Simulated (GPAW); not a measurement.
Two runs on TlBiS2 (R-3m).

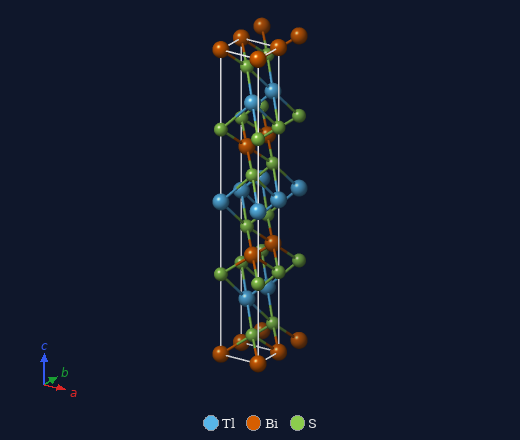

The structure (thallium blue, bismuth orange, sulfur green). Bonds to atoms that aren't drawn are left out. 1×2×1 conventional cells are drawn. Some periodic images of atoms are drawn too.

```cif
data_structure
_symmetry_space_group_name_H-M 'P 1'
_symmetry_Int_Tables_number 1
_cell_length_a 7.6661
_cell_length_b 7.6661
_cell_length_c 7.6661
_cell_angle_alpha 31.053
_cell_angle_beta 31.053
_cell_angle_gamma 31.053
_cell_volume 106.35
loop_
_atom_site_label
_atom_site_type_symbol
_atom_site_fract_x
_atom_site_fract_y
_atom_site_fract_z
_atom_site_occupancy
Tl1 Tl 0.50000 0.50000 0.50000 1
Bi2 Bi 0.00000 0.00000 0.00000 1
S3 S 0.26240 0.26240 0.26240 1
S4 S 0.73760 0.73760 0.73760 1
```

The cell and positions come from the Crystallography Open Database and are kept as given unless a step says otherwise. Spin-orbit coupling is left out unless a run names it.

The first (GPAW, G0W0 on LDA, PAW, 4×4×4 mesh, 80 bands, screening to 48 eV, Godby-Needs plasmon pole) moved the gap on the mesh from 0.19 eV to 0.25 eV.

Q: What gap does the second give (GPAW, one-shot HSE06 on LDA, PAW, 4×4×4 mesh, static)?

0.76 eV, that is +0.50 eV from the first. A hybrid holds a fixed share of exchange, and no screening is computed.

Measured cost of this study's runs, whether or not they are used above (GPAW, TlBiS2, 4 atoms, cutoff 450 eV), all on 4 MPI ranks of AMD EPYC 7R43 (Zen 3), shared host:

| run | level | k-mesh | bands | screening cutoff | frequencies | wall time |
| --- | --- | --- | --- | --- | --- | --- |
| SCF | LDA | 6×6×6 | – | – | – | 31 s |
| states at fixed density | LDA | 4×4×4 | 182 | – | – | 55 s |
| G0W0 | LDA | 4×4×4 | 80 | 48 eV | plasmon pole | 2.5 min |
| hybrid levels | HSE06 on LDA | 4×4×4 | – | – | – | 10 s |

Each time is that of one step. Some steps read the files of earlier runs, which need not all be listed here.

[Paths, hosts, dates, memory and timing lines, banners, echoed tables and standing remarks are left out of the program output.]

[Logs are printed without paths, hosts, clocks, repeated set-up lines and the standing remarks that a program may print on its own settings, such as how far it seeks lower states.]

[Runs of the session that timed out or met a known fault of the program may be left out.]

[Hosts, paths, dates, database ids (printed as entryN), source tags and the programs' standing remarks are cut or masked in the printed files.]
